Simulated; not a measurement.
# CH6AlClN2: a spread of methods and bases

Aim: run CH6AlClN2 under a spread of inputs, and see what each costs and gives.

The runs use an electronic-structure code, Gaussian basis; the settings change from run to run.

## (1) The relaxed structure

The structure was relaxed beforehand with PBE0-D4 in a triple-zeta def2 set.

11 atoms, charge 0, spin multiplicity 1.

Atoms are counted from 1 here; the program's logs count them from 0.

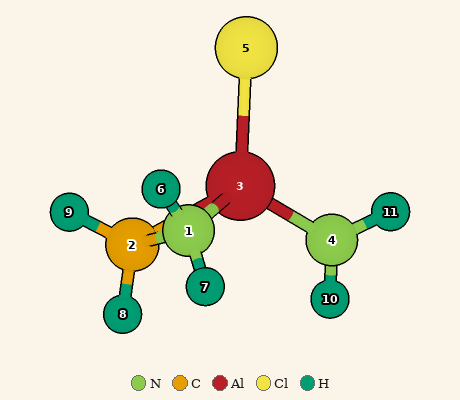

The geometry (nitrogen green, carbon amber, aluminium red, chlorine yellow, hydrogen teal); atoms are numbered from 1 in the order of the file.

## (2) PBE0/def2-TZVP

This run has multiplicity 3, the search for lower states set to light.

Input file in.yaml:

```yaml
crystal:
  periodic: [false, false, false]
  atoms:
    - {symbol: N, position_ang: [-1.004760, 0.453639, 0.754164]}
    - {symbol: C, position_ang: [-1.207133, -0.400988, -0.505922]}
    - {symbol: Al, position_ang: [0.584040, 0.314071, -0.447757]}
    - {symbol: N, position_ang: [1.992371, -0.626385, 0.066303]}
    - {symbol: Cl, position_ang: [0.924839, 2.262439, -1.213765]}
    - {symbol: H, position_ang: [-1.574133, 1.289031, 0.765678]}
    - {symbol: H, position_ang: [-1.141225, -0.053246, 1.617869]}
    - {symbol: H, position_ang: [-1.433690, -1.427619, -0.226193]}
    - {symbol: H, position_ang: [-2.009472, -0.000856, -1.120087]}
    - {symbol: H, position_ang: [2.024198, -1.629641, 0.128687]}
    - {symbol: H, position_ang: [2.910363, -0.237345, 0.201520]}
basis:
  gaussian: {orbitals: def2-TZVP}
magnetization: {spin_polarized: true, initial_magnetization: 2}
hamiltonian: {xc: {name: PBE0}}
scf: {lower_state_search: light}
output: {forces: true}
```

Command:

```bash
> dft run in.yaml --threads 4 --pin off --events-out ev --progress --plain --max-ram 10444MiB
```

Output (excerpt; [...] marks lines left out):

```text
Functional definition: PBE0
  name "PBE0"
  cite "Adamo & Barone, J. Chem. Phys. 110, 6158 (1999) doi:10.1063/1.478522"
  cite "Perdew, Burke & Ernzerhof, Phys. Rev. Lett. 77, 3865 (1996) doi:10.1103/PhysRevLett.77.3865"
  parent pbe
[...]
1301 factors; their error is unknown
[...]
mean field -23222.31837103 eV, -853.4044594825 hartree, gradient 1.1e-5 eV, S^2 2.008550; 5 other end points of the search recorded, 0 dependent functions left out
[...]
reference -23222.31841053 eV, -853.4044609343 hartree; 29, 27 occupied and 174, 176 virtual orbitals, 1301 factors
Total energy: -23222.31841053 eV, -853.4044609343 hartree
Atom 0 at    -1.004760     0.453639     0.754164 Å, force    -0.357065    -0.995631    -0.735248 eV/Å
Atom 1 at    -1.207133    -0.400988    -0.505922 Å, force    -1.770922     0.243884     1.181185 eV/Å
Atom 2 at     0.584040     0.314071    -0.447757 Å, force    -0.514722     1.271431    -0.969372 eV/Å
Atom 3 at     1.992371    -0.626385     0.066303 Å, force     0.751819    -0.338546     0.820642 eV/Å
Atom 4 at     0.924839     2.262439    -1.213765 Å, force    -0.083674     0.277401    -0.049724 eV/Å
Atom 5 at    -1.574133     1.289031     0.765678 Å, force     0.053052     0.320573    -0.195673 eV/Å
Atom 6 at    -1.141225    -0.053246     1.617869 Å, force     0.225577    -0.149640     0.030373 eV/Å
Atom 7 at    -1.433690    -1.427619    -0.226193 Å, force     0.413040    -0.075890    -0.078492 eV/Å
Atom 8 at    -2.009472    -0.000856    -1.120087 Å, force     0.085681     0.271787    -0.184996 eV/Å
Atom 9 at     2.024198    -1.629641     0.128687 Å, force    -0.119029    -1.373552     0.165235 eV/Å
Atom 10 at     2.910363    -0.237345     0.201520 Å, force     1.316243     0.548184     0.016069 eV/Å
Dipole moment:    -0.542677    -0.270291     0.575530 e Å
```

Run time: 21 s. Hardware: 4 threads of Arm Neoverse V1, shared host; peak memory 0.99 GiB.

Largest force 2.143 eV/Å, dipole 4.02 D, ⟨S²⟩ 2.009.

## (3) revPBE/def2-mTZVPP

Options: atoms shaken by 0.15 Å, density fitting with def2-universal-jkfit, D3(BJ) dispersion, high accuracy, the search for lower states set to light.

Input file in.yaml:

```yaml
crystal:
  periodic: [false, false, false]
  atoms:
    - {symbol: N, position_ang: [-0.706163, 0.322801, 0.686458]}
    - {symbol: C, position_ang: [-1.272880, -0.353308, -0.724367]}
    - {symbol: Al, position_ang: [0.523096, 0.366887, -0.439543]}
    - {symbol: N, position_ang: [1.919711, -0.237020, 0.162385]}
    - {symbol: Cl, position_ang: [0.985756, 2.236956, -1.437237]}
    - {symbol: H, position_ang: [-1.540901, 1.146370, 0.643136]}
    - {symbol: H, position_ang: [-0.936143, 0.081742, 1.927695]}
    - {symbol: H, position_ang: [-1.574641, -1.375871, -0.228096]}
    - {symbol: H, position_ang: [-1.845893, -0.035662, -1.266857]}
    - {symbol: H, position_ang: [2.206095, -1.627206, 0.244049]}
    - {symbol: H, position_ang: [2.590005, -0.149463, 0.201581]}
basis:
  gaussian: {orbitals: def2-mTZVPP, fitting: {mean_field: def2-universal-jkfit}}
hamiltonian: {xc: {name: revPBE}, dispersion: d3bj}
accuracy: high
scf: {lower_state_search: light}
```

Launched as before.

Output:

```text
Functional definition: revPBE
  name "revPBE"
  cite "Zhang & Yang, Phys. Rev. Lett. 80, 890 (1998) doi:10.1103/PhysRevLett.80.890"
  cite "Perdew, Burke & Ernzerhof, Phys. Rev. Lett. 77, 3865 (1996) doi:10.1103/PhysRevLett.77.3865"
  parameter kappa = 1.245
  parameter beta = 0.06672455060314922
  exchange = pbe_x(kappa = kappa, mu = beta*pi^2/3)
  correlation = pbe_c(beta = beta)
593 factors; integrals over basis functions are off by at most 4.0e-1 eV
mean field evaluation 1: about -23193.4346 eV, gradient 1.1e2 eV
mean field evaluation 2: about -23086.4528 eV, gradient 1.9e2 eV
mean field evaluation 4: about -23219.0814 eV, gradient 3.2e1 eV
mean field evaluation 8: about -23221.3816 eV, gradient 1.8e-1 eV
mean field evaluation 16: about -23221.3838 eV, gradient 2.1e-4 eV
mean field -23221.38379654 eV, -853.3701145037 hartree, gradient 6.2e-8 eV, S^2 0.000000; 0 other end points of the search recorded, 0 dependent functions left out
reference -23221.38380151 eV, -853.3701146861 hartree; 28, 28 occupied and 118, 118 virtual orbitals, 593 factors
Total energy: -23222.00720678 eV, -853.3930244075 hartree
```

Wall time 2.7 s (4 threads of Arm Neoverse V1, shared host).

## (4) rPW86-PBE/def2-mTZVP

This run has a grid of angular degree 47, D3(BJ) with three-body dispersion.

Input file in.yaml:

```yaml
crystal:
  periodic: [false, false, false]
  atoms:
    - {symbol: N, position_ang: [-1.004760, 0.453639, 0.754164]}
    - {symbol: C, position_ang: [-1.207133, -0.400988, -0.505922]}
    - {symbol: Al, position_ang: [0.584040, 0.314071, -0.447757]}
    - {symbol: N, position_ang: [1.992371, -0.626385, 0.066303]}
    - {symbol: Cl, position_ang: [0.924839, 2.262439, -1.213765]}
    - {symbol: H, position_ang: [-1.574133, 1.289031, 0.765678]}
    - {symbol: H, position_ang: [-1.141225, -0.053246, 1.617869]}
    - {symbol: H, position_ang: [-1.433690, -1.427619, -0.226193]}
    - {symbol: H, position_ang: [-2.009472, -0.000856, -1.120087]}
    - {symbol: H, position_ang: [2.024198, -1.629641, 0.128687]}
    - {symbol: H, position_ang: [2.910363, -0.237345, 0.201520]}
basis:
  gaussian: {orbitals: def2-mTZVP, final_grid: {core_spheres: 20, valence_spheres: 16, degree: 47}}
hamiltonian: {xc: {name: rPW86-PBE}, dispersion: d3bjatm}
output: {forces: true}
```

Same command.

Output (excerpt; [...] marks lines left out):

```text
Functional definition: rPW86-PBE
  name "rPW86-PBE"
  cite "Murray, Lee & Langreth, J. Chem. Theory Comput. 5, 2754 (2009) doi:10.1021/ct900365q"
  cite "Perdew, Burke & Ernzerhof, Phys. Rev. Lett. 77, 3865 (1996) doi:10.1103/PhysRevLett.77.3865"
  parent pbe
[...]
1184 factors; their error is unknown
[...]
mean field -23265.26075538 eV, -854.9825630000 hartree, gradient 5.1e-5 eV, S^2 0.000000; 0 other end points of the search recorded, 0 dependent functions left out
[...]
reference -23265.26087300 eV, -854.9825673224 hartree; 28, 28 occupied and 91, 91 virtual orbitals, 1184 factors
Total energy: -23265.50564017 eV, -854.9915623500 hartree
Atom 0 at    -1.004760     0.453639     0.754164 Å, force     0.147098     0.207435     0.231778 eV/Å
Atom 1 at    -1.207133    -0.400988    -0.505922 Å, force    -0.196366    -0.305774    -0.358149 eV/Å
Atom 2 at     0.584040     0.314071    -0.447757 Å, force     0.033204    -0.067981    -0.190842 eV/Å
Atom 3 at     1.992371    -0.626385     0.066303 Å, force    -0.019673     0.012854     0.081206 eV/Å
Atom 4 at     0.924839     2.262439    -1.213765 Å, force     0.074648     0.415040    -0.155400 eV/Å
Atom 5 at    -1.574133     1.289031     0.765678 Å, force    -0.249839     0.336728     0.044802 eV/Å
Atom 6 at    -1.141225    -0.053246     1.617869 Å, force    -0.062624    -0.184299     0.380638 eV/Å
Atom 7 at    -1.433690    -1.427619    -0.226193 Å, force    -0.046349    -0.154144     0.000845 eV/Å
Atom 8 at    -2.009472    -0.000856    -1.120087 Å, force    -0.107260     0.024555    -0.110305 eV/Å
Atom 9 at     2.024198    -1.629641     0.128687 Å, force     0.029686    -0.437076     0.017695 eV/Å
Atom 10 at     2.910363    -0.237345     0.201520 Å, force     0.397475     0.152662     0.057733 eV/Å
Dipole moment:    -0.481327    -0.463284     0.556392 e Å
```

Wall time 2.7 s (4 threads of Arm Neoverse V1, shared host).

Largest force 0.510 eV/Å, dipole 4.18 D.

## (5) PBE-QIDH/aug-pcseg-2

Set apart from the defaults: charge +1, multiplicity 2, coordinates scaled by 0.96, density fitting with cc-pVTZ-jkfit, a grid of angular degree 11.

Input file in.yaml:

```yaml
crystal:
  periodic: [false, false, false]
  atoms:
    - {symbol: N, position_ang: [-0.964570, 0.435494, 0.723998]}
    - {symbol: C, position_ang: [-1.158847, -0.384949, -0.485685]}
    - {symbol: Al, position_ang: [0.560679, 0.301508, -0.429846]}
    - {symbol: N, position_ang: [1.912676, -0.601329, 0.063651]}
    - {symbol: Cl, position_ang: [0.887845, 2.171941, -1.165215]}
    - {symbol: H, position_ang: [-1.511168, 1.237470, 0.735051]}
    - {symbol: H, position_ang: [-1.095576, -0.051116, 1.553154]}
    - {symbol: H, position_ang: [-1.376342, -1.370515, -0.217145]}
    - {symbol: H, position_ang: [-1.929093, -0.000822, -1.075283]}
    - {symbol: H, position_ang: [1.943230, -1.564455, 0.123539]}
    - {symbol: H, position_ang: [2.793949, -0.227851, 0.193460]}
basis:
  gaussian: {orbitals: aug-pcseg-2, fitting: {mean_field: cc-pVTZ-jkfit}, final_grid: {core_spheres: 5, valence_spheres: 4, degree: 11}}
total_charge: 1
magnetization: {spin_polarized: true, initial_magnetization: 1}
hamiltonian: {xc: {name: PBE-QIDH}}
```

The command is unchanged.

Output (excerpt; [...] marks lines left out):

```text
Functional definition: PBE-QIDH
  name "PBE-QIDH"
  cite "Brémond, Sancho-García, Pérez-Jiménez & Adamo, J. Chem. Phys. 141, 031101 (2014) doi:10.1063/1.4890314"
  cite "Perdew, Burke & Ernzerhof, Phys. Rev. Lett. 77, 3865 (1996) doi:10.1103/PhysRevLett.77.3865"
[...]
659 factors; integrals over basis functions are off by at most 9.4e-1 eV
[...]
mean field -23204.79877409 eV, -852.7606261701 hartree, gradient 4.4e-6 eV, S^2 0.762703; 3 other end points of the search recorded, 0 dependent functions left out
13 core orbitals not correlated: weight in the atoms' cores, before any rotation towards them, 1.000 or more for the frozen orbitals, at most 0.000 for the correlated occupied ones
reference -23204.79879439 eV, -852.7606269164 hartree; 15, 14 occupied and 348, 349 virtual orbitals, 659 factors
second order -25.42516503 eV of doubles, -0.00000000 eV of singles
Total energy: -23213.27384940 eV, -853.0720794433 hartree
```

It took 37 s on 4 threads of Arm Neoverse V1, shared host; peak memory 1.1 GiB.

⟨S²⟩ 0.763.

(Part 1 of 2 ends here.)
